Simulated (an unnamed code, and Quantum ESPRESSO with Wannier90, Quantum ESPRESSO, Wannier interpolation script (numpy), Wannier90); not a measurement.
# Do two codes agree on the Hall response of PbS?

The same cell of PbS goes through two programs. Which numbers are robust?

Program: unnamed code, and Quantum ESPRESSO with Wannier90. Level of theory: PBE, plane waves, spinors with spin–orbit coupling; Wannier interpolation. Results are calculated unless marked as measured.

## 1. The structure

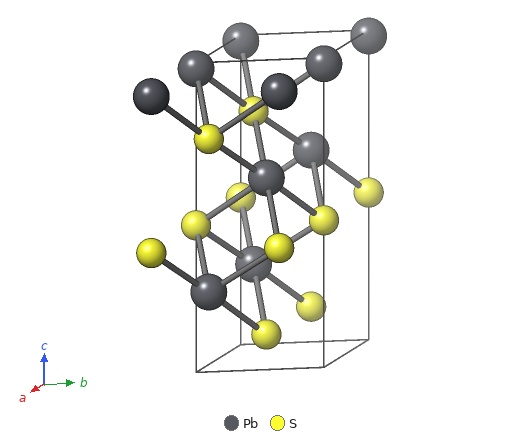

The cell as given, slightly off an axis (lead dark grey, sulfur yellow). 2×1×1 cells are drawn. This picture shows the conventional cell, with its axes. Bonds to atoms that aren't drawn are left out. Some periodic images of atoms are drawn too.

Coordinates:

```cif
data_structure
_symmetry_space_group_name_H-M 'R3m:H'
_symmetry_Int_Tables_number 160
_cell_length_a 4.2253
_cell_length_b 4.2253
_cell_length_c 10.3557
_cell_angle_alpha 90.000
_cell_angle_beta 90.000
_cell_angle_gamma 120.000
_cell_volume 160.12
loop_
_atom_site_label
_atom_site_type_symbol
_atom_site_symmetry_multiplicity
_atom_site_Wyckoff_symbol
_atom_site_fract_x
_atom_site_fract_y
_atom_site_fract_z
_atom_site_occupancy
Pb1 Pb 3 a 0.66667 0.33333 0.31390 1
S1 S 3 a 0.33333 0.66667 0.14170 1
```

The cell is taken from the Materials Project. The cell comes from a database of computed structures and need not be a phase that has been made.

## 2. SCF on spinors, the unnamed code

Without spin–orbit coupling the spin Hall conductivity of a non-magnetic crystal vanishes, so the run uses two-component states. It also sets the energy scale for the windows of the Wannier step. A path through the zone is solved too, as a test for the model.

input.yaml reads:

```yaml
crystal:
  lattice:
    - [2.1126617058, 1.2197458045, 3.4519162518]
    - [-2.1126617058, 1.2197458045, 3.4519162518]
    - [0.0, -2.4394916091, 3.4519162518]
  atoms:
    - { symbol: Pb, position: [0.98056578, 0.98056578, 0.98056578] }
    - { symbol: S, position: [0.47503555, 0.47503555, 0.47503555] }
kpoints:
  mp_grid: { grid: [6, 6, 6] }
  band_path:
    path:
      - [0.0, 0.0, 0.0]
      - [0.5, 0.5, 0.5]
      - [0.7500943234, 0.2499056766, 0.5]
      - [0.5, -0.2499056766, 0.2499056766]
      - [0.5, 0.0, 0.0]
      - [0.0, 0.0, 0.0]
    npoints: 15
scf:
  occupations: { method: fermi_dirac, width: 0.05 }
  n_extra_bands: 8
  max_iter: 120
hamiltonian:
  xc: pbe
  pseudopotentials: { kind: nc_fr }
magnetization:
  noncollinear: true
  spin_orbit: true
basis:
  ecutwfc: 610.0
output:
  write_bands: true
  eigenvalues: true
checkpoint:
  write: ck
```

Command:

```console
> dft run input.yaml --threads 2 --pin off --max-ram 6144MiB --backend cpu --events-out ev --progress --plain --runs-dir out
```

Numbers of over 12 decimals in the logs are rounded to 6 here.

Output:

```text
Warning: basis.ecutwfc = 610 eV is below the records' recommended 761.918815 eV, and the density's cutoff is lower with it unless basis.ecutrho_ratio is high enough to keep the records' density cutoff: compare with a run at a higher cutoff
scf.n_extra_bands = 8 over 20 filled bands (N_el = 20.0): the run solves 28 bands
Engine: dft, aarch64-unknown-linux-gnu
Pseudopotentials: kind: nc_fr
[...]
k-point 0: bands = [... 16 lower, 6.3168, 6.3168, 6.3194, 6.3194, 11.7275, 11.7275, 14.1843, 14.1843, ... 4 higher]
  k-point 1: bands = [... 16 lower, 6.3711, 6.3712, 6.7351, 6.7634, 10.7463, 10.8087, 12.3729, 12.4745, ... 4 higher]
  k-point 2: bands = [... 16 lower, 6.5084, 6.5084, 7.5239, 7.5762, 9.3194, 9.3292, 10.6596, 10.7097, ... 4 higher]
  k-point 31: bands = [... 16 lower, 6.6028, 6.6028, 8.1909, 8.1909, 8.4141, 8.4141, 9.9837, 9.9837, ... 4 higher]
[key lines of the parts left out:]
SCF converged after 7 iterations
Magnetization: |M| = 0.0000 μB,  M = (+0.0000, +0.0000, +0.0000) μB
Free energy (F): -2212.412654 eV
Fermi energy:    8.305035 eV
```

Elapsed: 19 s, on 2 threads of Arm Neoverse V2, shared host; peak memory 0.41 GiB.

Numbers from this step:

```
Fermi energy                      : 8.305 eV
gap, the smaller of mesh and path : 0.094 eV
```

The run, held to time reversal, converged; its Fermi energy lies at 8.31 eV on this program's zero.

The cutoff lies under the one recommended for these potentials, to save time; total energies need not be converged at it.

## 3. Wannier functions

Hall sums need up to millions of k-points, far too many to solve directly. Wannier functions carry the Hamiltonian from a coarse mesh to any point. States in the frozen window are kept exactly on the mesh, and the wide outer window gives the s and p orbitals states to project on.

Trial orbitals: Pb 6s, Pb 6p, S 3s and S 3p (16 spinor functions). The windows are counted from the Fermi energy of the run before: outer to 10.9 eV above it, frozen to 2.2 eV.

input.yaml, the sections that differ from step 2:

```yaml
kpoints:
  mp_grid: { grid: [6, 6, 6] }
checkpoint:
  read: ck
  post_process_only: true
output:
  wannier:
    kmesh: [4, 4, 4]
    projections:
      - { species: Pb, l: s, shell: 6 }
      - { species: Pb, l: p, shell: 6 }
      - { species: S, l: s, shell: 3 }
      - { species: S, l: p, shell: 3 }
    seedname: w
    disentanglement: { window: [-5.25, 19.21], frozen_window: [-5.25, 10.55] }
# crystal, scf, hamiltonian, magnetization, basis: as in step 2
```

Output:

```text
[...]
Crystal: 2 atoms, lattice volume = 53.372 Å³
Basis set: ecut = 610 eV, 1837 PW (Γ)
Bands: 28, of which v1, the nominal top of the filled ones, is band 20 counted from 1 (19 counted from 0)
Symmetry: 6 space group operations + 6 with time reversal
[...]
k-points: 32 of 216 (time reversal used)
Projection manifold: j_resolved (fully-relativistic pseudo-atomic orbitals)
[...]
--- Band table (eV; the first three rows and the last of 32) ---
  k-point 0: bands = [... 16 lower, 6.3168, 6.3168, 6.3194, 6.3194, 11.7275, 11.7275, 14.1843, 14.1843, ... 4 higher]
  k-point 1: bands = [... 16 lower, 6.3711, 6.3712, 6.7351, 6.7634, 10.7463, 10.8087, 12.3729, 12.4745, ... 4 higher]
  k-point 2: bands = [... 16 lower, 6.5084, 6.5084, 7.5239, 7.5762, 9.3194, 9.3292, 10.6596, 10.7097, ... 4 higher]
  k-point 31: bands = [... 16 lower, 6.6028, 6.6028, 8.1909, 8.1909, 8.4141, 8.4141, 9.9837, 9.9837, ... 4 higher]
[key lines of the parts left out:]
Magnetization: |M| = 0.0000 μB,  M = (+0.0000, +0.0000, +0.0000) μB
Free energy (F): -2212.412654 eV
Fermi energy:    8.305035 eV
```

Wall time 19 s (2 threads); peak memory 0.39 GiB; 38 s of CPU time.

The run warns that some states missed the solver's threshold; the test on the path below shows whether that reached the model.

The run wrote the overlaps, projections and energies for the next step.

## 4. Interpolation on dense meshes

The spin Berry curvature peaks sharply where spin–orbit coupling splits states near the Fermi energy, so the sum is repeated on finer meshes, and a temperature smooths the occupation step.

A script picks the subspace from the projections, lowers the spread by a short descent, and takes spin and orbital operators from the orthonormalised projections. Pairs of states closer than 0.02 eV are damped in the spin and orbital sums (the key broadening serves the optics alone). Meshes are rounded to multiples of the Wannier mesh, and the results are averaged over the point group, which imposes its zeros and equalities. The tops of the windows are set anew from the energies on the Wannier mesh. 

berry.in reads:

```
seed = w
model = projections
fermi_energy = 8.30540
temperature = 300
threads = 2
meshes = 28 28 28  60 60 60  92 92 92
reduce_mesh = true
outer_window = -5.25 17.53
frozen_window = -5.25 10.80
subspace_iterations = 15
spread_steps = 150
start = atomic
broadening = 0.1
plane = -0.0 -0.5 -0.5  0 1 0  0 0 1
plane_points = 61
bands_file = bands.tsv
path = 0 0 0  0.5 0.5 0.5  0.75009432 0.24990568 0.5  0.5 -0.24990568 0.24990568  0.5 -0 -0  0 0 0
check_window = 1.55
```

Command:

```console
> python berry.py berry.in
```

Output:

```text
Wannier interpolation of Berry-phase quantities

 bands 40, functions 16, k-points 64 (4 4 4), neighbours 8
 states in the outer window: 18 to 28; frozen: 10 to 14
 subspace: Omega_I = 21.6823 A^2 after 12 iterations; least singular value of the projections 5.63e-01; spread descent 150 steps; share on the trial orbitals 0.9988
 total spread 27.0159 A^2
   n      centre (A)                     spread (A^2)
   1    0.4357    0.4168    9.9399     2.2278
   2    0.4323    0.4045    9.9570     2.2737
   3    0.0016    0.0395   10.7675     2.2386
   4    0.0153    0.0391   10.7422     2.2979
   5   -0.5679    0.1968    9.9665     2.2352
   6   -0.5950    0.2124    9.9653     2.1495
[...]
sums are averaged over 12 operations of the point group (6 with time reversal)

 bands on the path within 1.55 eV of the Fermi level: miss against the run's own, r.m.s. 32.5 meV, largest 97 meV (354 levels)
 model ready after 3 s

 anomalous Hall conductivity at the Fermi level (S/cm)
   mesh            T = 0: yz          zx          xy    |  T: yz          zx          xy       seconds   points summed
   28   28   28          0.0         0.0         0.0  |         0.0         0.0         0.0       6.5     21952
   60   60   60          0.0         0.0         0.0  |         0.0         0.0         0.0       6.6     22016
   92   92   92          0.0         0.0         0.0  |         0.0         0.0         0.0      22.0     73984
 mesh 28 28 28: spin Hall z:xy x:yz y:zx      57.1      56.0      61.7; orbital     236.0     224.6     219.0; Nernst   0.000   0.000   0.000
 mesh 60 60 60: spin Hall z:xy x:yz y:zx      58.8      58.7      66.2; orbital     231.8     225.6     217.2; Nernst   0.000   0.000   0.000
 mesh 92 92 92: spin Hall z:xy x:yz y:zx      54.3      54.1      61.4; orbital     235.0     228.8     220.0; Nernst   0.000   0.000   0.000
 largest part removed by the averaging on the shifted mesh 28 28 28 (noise of model and mesh): ahc 9, shc 5, ohc 8

 at the Fermi level, T = 300 K: states below 10.000, density of states 0.004 /eV a cell
[...]
plasma energies xx yy zz (eV):    0.170    0.170    0.172
[...]
spin Hall conductivity ((hbar/e) S/cm); rows current, columns field
   x         1.5        0.0        0.0
             0.0       -1.5       54.1
             0.0      -61.4        0.0
   y         0.0       -1.5      -54.1
            -1.5        0.0        0.0
            61.4        0.0        0.0
   z         0.0       54.3        0.0
           -54.3        0.0        0.0
             0.0        0.0        0.0
 orbital (atom-centred) Hall conductivity ((hbar/e) S/cm); rows current, columns field
   x         5.4        0.0        0.0
             0.0       -5.4      228.8
             0.0     -220.0        0.0
   y         0.0       -5.4     -228.8
            -5.4        0.0        0.0
           220.0        0.0        0.0
   z         0.0      235.0        0.0
          -235.0        0.0        0.0
             0.0        0.0        0.0
 Berry curvature dipole D_ab:   0.0000  -0.0277   0.0000   0.0277   0.0000   0.0000   0.0000   0.0000   0.0000

[...]
curvature map on 61 x 61 points: largest |Omega| x y z (A^2)      185.3      180.4      326.3

 done after 39 s
```

Elapsed: 39 s, on 2 threads; peak memory 0.12 GiB; 74 s of CPU time.

The model follows the run's bands within 1.55 eV of the Fermi energy to 32 meV r.m.s. and 97 meV at worst, inside the 50 and 400 meV that were set as limits.

On the meshes from coarse to fine the spin Hall component z:xy at 300 K reads 57, 59 and 54 (hbar/e) S/cm. The last step changes it by about 8 %.

T = 300 K, mesh [92, 92, 92]. Spin Hall conductivity against shift of the Fermi energy, zero at the neutral filling; values in (hbar/e) S/cm:

```
shift of the Fermi energy (eV)  z:xy  x:yz  y:zx
                          -1.4  44.5   254   238
                          -1.2  75.5   198   218
                          -1.0   185  95.8   149
                          -0.8   282   103   203
                          -0.6   260   115   267
                          -0.4   187   103   218
                          -0.2   117  94.3   134
                           0.0  54.3  54.1  61.4
                           0.2   114  80.4   102
                           0.4   134  76.1  89.4
                           0.6   128  88.6  58.0
                           0.8   103  97.9  32.2
                           1.0   104  78.1    52
                           1.2   111  79.6   114
                           1.4  93.8   122   193
```

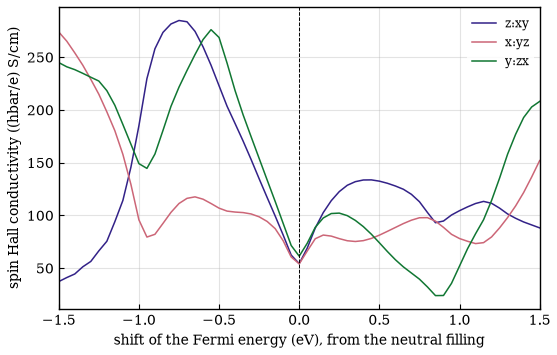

Spin Hall conductivity against shift of the Fermi energy.

## 5. SCF on spinors, Quantum ESPRESSO

The second program starts from the same cell.

scf.in reads:

```
&control
  calculation = 'scf', prefix = 'w', outdir = './tmp', pseudo_dir = './pseudo'
/
&system
  ibrav = 0, nat = 2, ntyp = 2
  ecutwfc = 48
  occupations = 'smearing', smearing = 'fd', degauss = 0.003675
  nbnd = 29
  noncolin = .true., lspinorb = .true.
/
&electrons
  conv_thr = 1e-09, mixing_beta = 0.4, mixing_mode = 'plain', electron_maxstep = 100
/
CELL_PARAMETERS angstrom
 2.11266171 1.21974580 3.45191625
 -2.11266171 1.21974580 3.45191625
 0.00000000 -2.43949161 3.45191625
ATOMIC_SPECIES
 Pb 1.0 Pb.upf
 S 1.0 S.upf
ATOMIC_POSITIONS crystal
 Pb 0.98056578 0.98056578 0.98056578
 S 0.47503555 0.47503555 0.47503555
K_POINTS automatic
 6 6 6 0 0 0
```

Command:

```console
> OMP_NUM_THREADS=1 mpirun -n 2 pw.x -nk 2 -in scf.in > scf.out
```

Output:

```text
[excerpt: banner, timings and solver notes left out]
Program PWSCF v.7.5 starts
     bravais-lattice index     =            0
     lattice parameter (alat)  =       7.9877  a.u.
     unit-cell volume          =     360.1699 (a.u.)^3
     number of atoms/cell      =            2
     number of atomic types    =            2
     number of electrons       =        20.00
     number of Kohn-Sham states=           29
[...]
Called by electrons:
     Called by c_bands:
     Called by *egterg:
     Called by h_psi:
     General routines
     Parallel routines
=------------------------------------------------------------------------------=
   JOB DONE.
=------------------------------------------------------------------------------=
=------------------------------------------------------------------------------=
   JOB DONE.
=------------------------------------------------------------------------------=
[key lines of the parts left out:]
!    total energy              =    -162.61169524 Ry
the Fermi energy is     8.3049 ev
convergence has been achieved in  10 iterations
```

Read from the output:

- Fermi energy: 8.305 eV

The run, held to time reversal, converged; its Fermi energy lies at 8.30 eV on this program's zero.

## 6. States on the Wannier mesh

This interface needs every point of a uniform mesh, without symmetry, and many empty states for the outer window.

nscf.in reads:

```
&control
  calculation = 'nscf', prefix = 'w', outdir = './tmp', pseudo_dir = './pseudo', verbosity = 'low'
/
&system
  ibrav = 0, nat = 2, ntyp = 2
  ecutwfc = 48
  occupations = 'smearing', smearing = 'fd', degauss = 0.003675
  nbnd = 36
  noncolin = .true., lspinorb = .true.
  nosym = .true., noinv = .true.
/
&electrons
  conv_thr = 1e-09, mixing_beta = 0.4, mixing_mode = 'plain', electron_maxstep = 100, diago_full_acc = .true.
/
CELL_PARAMETERS angstrom
 2.11266171 1.21974580 3.45191625
 -2.11266171 1.21974580 3.45191625
 0.00000000 -2.43949161 3.45191625
ATOMIC_SPECIES
 Pb 1.0 Pb.upf
 S 1.0 S.upf
ATOMIC_POSITIONS crystal
 Pb 0.98056578 0.98056578 0.98056578
 S 0.47503555 0.47503555 0.47503555
K_POINTS crystal
64
 0.0000000000 0.0000000000 0.0000000000 0.01562500
 0.0000000000 0.0000000000 0.2500000000 0.01562500
 0.0000000000 0.0000000000 0.5000000000 0.01562500
 ... (the rest of the uniform mesh)
```

Command:

```console
> OMP_NUM_THREADS=1 mpirun -n 2 pw.x -nk 2 -in nscf.in > nscf.out
```

Output:

```text
[excerpt: banner, timings and solver notes left out]
[banner, memory and clock lines left out]
     bravais-lattice index     =            0
     lattice parameter (alat)  =       7.9877  a.u.
     unit-cell volume          =     360.1699 (a.u.)^3
     number of atoms/cell      =            2
     number of atomic types    =            2
     number of electrons       =        20.00
     number of Kohn-Sham states=           36
     kinetic-energy cutoff     =      48.0000  Ry
     charge density cutoff     =     192.0000  Ry
[...]
-9.8139  -9.8139  -9.8058  -9.8058  -7.2599  -7.2599  -7.2414  -7.2414
    -7.2348  -7.2347  -4.6309  -4.6309   0.9783   0.9783   6.2532   6.2532
     6.4348   6.4350   7.1529   7.1529  10.0164  10.0164  11.4539  11.4539
    12.1132  12.1163  15.2592  15.2592  16.3105  16.3188  16.3409  16.3409
    19.8669  19.8669  20.3946  20.3946
     the Fermi energy is     8.3049 ev
     (compare with:     8.3049 eV, computed in scf)
     XML data file, pseudopotentials, collected wavefunctions
```

## 7. The interface to Wannier90

Overlaps between neighbouring points give spreads and the position operator; the spin matrices serve the spin current.

pw2wan.in reads:

```
&inputpp
  outdir = './tmp', prefix = 'w', seedname = 'w'
  write_mmn = .true., write_amn = .true., write_spn = .true., spn_formatted = .true.
/
```

Command:

```console
> OMP_NUM_THREADS=1 mpirun -n 2 pw2wannier90.x -in pw2wan.in > pw2wannier90.out
```

Output:

```text
[excerpt: banner, timings and solver notes left out]
[banner, memory and clock lines left out]
     Reading nscf_save data
     ./tmp/w.save/
     IMPORTANT: XC functional enforced from input :
     Exchange-correlation= PBE
                           (   1   4   3   4   0   0   0)
     Any further DFT definition will be discarded
     Please, verify this is what you really want
     Reading collected, re-writing distributed wavefunctions
      Spin CASE ( non-collinear )
  Wannier mode is: standalone
  -----------------
  *** Reading nnkp
  -----------------
[...]
-0.000000   -0.000000    2.402349  1  1  1    1.000000
[... cut ...]
  *** Compute  A projections
  Number of local k points =       64
  AMN calculated
  ---------------
  *** Compute  M
  ---------------
  Number of local k points =       64
  MMN calculated
  ------------------
  *** Compute  Spin
  ------------------
  Number of local k points =       64
  SPIN calculated
  *** Orbital terms are not computed
  *** SHC terms are not computed
  ----------------
  *** Write bands
  ----------------
  *** Plot info is not printed
  *** Parity info is not printed
  ------------
  *** Stop pp
  ------------
     Internal routines:
     Internal routines:
```

## 8. Wannier90

Wannier90 first disentangles the subspace, then fixes the gauge.

w.win reads:

```
num_wann = 16
num_bands = 26
exclude_bands = 1-10
dis_win_max = 17.38
dis_froz_max = 10.8
dis_num_iter = 200
dis_conv_tol = 1e-7
dis_mix_ratio = 0.8
num_iter = 200
conv_tol = 1e-6
conv_window = 4
num_print_cycles = 50
guiding_centres = true
spinors = true
spn_formatted = true
write_u_matrices = true
begin projections
f=0.980566,0.980566,0.980566:s;p
f=0.475036,0.475036,0.475036:s;p
end projections
begin unit_cell_cart
ang
 2.11266171 1.21974580 3.45191625
 -2.11266171 1.21974580 3.45191625
 0.00000000 -2.43949161 3.45191625
end unit_cell_cart
begin atoms_frac
Pb 0.98056578 0.98056578 0.98056578
S 0.47503555 0.47503555 0.47503555
end atoms_frac
mp_grid = 4 4 4
begin kpoints
 0.0000000000 0.0000000000 0.0000000000
 0.0000000000 0.0000000000 0.2500000000
 0.0000000000 0.0000000000 0.5000000000
 ... (the rest of the uniform mesh)
end kpoints
```

Command:

```console
> OMP_NUM_THREADS=1 mpirun -n 2 wannier90.x w > wannier90.out
```

Output:

```text
[excerpt: banners, tables of k-points and intermediate centres left out]
                                    SYSTEM
                                    ------
                              Lattice Vectors (Ang)
                    a_1     2.112662   1.219746   3.451916
                    a_2    -2.112662   1.219746   3.451916
                    a_3     0.000000  -2.439492   3.451916
                   Unit Cell Volume:      53.37167  (Ang^3)
                        Reciprocal-Space Vectors (Ang^-1)
                    b_1     1.487031   0.858538   0.606734
[...]
 All done: wannier90 exiting
```

Read from the output:

| Property | Result |
| --- | --- |
| gauge-invariant spread | 21.68 Å² |
| diagonal spread | 0.004776 Å² |
| off-diagonal spread | 5.413 Å² |
| total spread | 27.10 Å² |

Interpolated by postw90 (geninterp) along a path through the zone, the model misses the run's bands near the Fermi energy by 33 meV r.m.s. (105 meV at most).

(Continued in part 2 of 2.)

[Logs and program files are shortened in this print: banners, set-up blocks, solver, clock and traceback lines can be left out without a mark of their own.]

[Logs are printed without paths, hosts, clocks, repeated set-up lines and the standing remarks that a program may print on its own settings, such as how far it seeks lower states.]

[Hosts, paths, dates, database ids (printed as entryN), source tags and the programs' standing remarks are cut or masked in the printed files.]

[Where a cell is said to come from a database of computed structures, the database is the Materials Project.]

[Lattice constants of own cells that a recipe calls measured were typed without a cited source.]
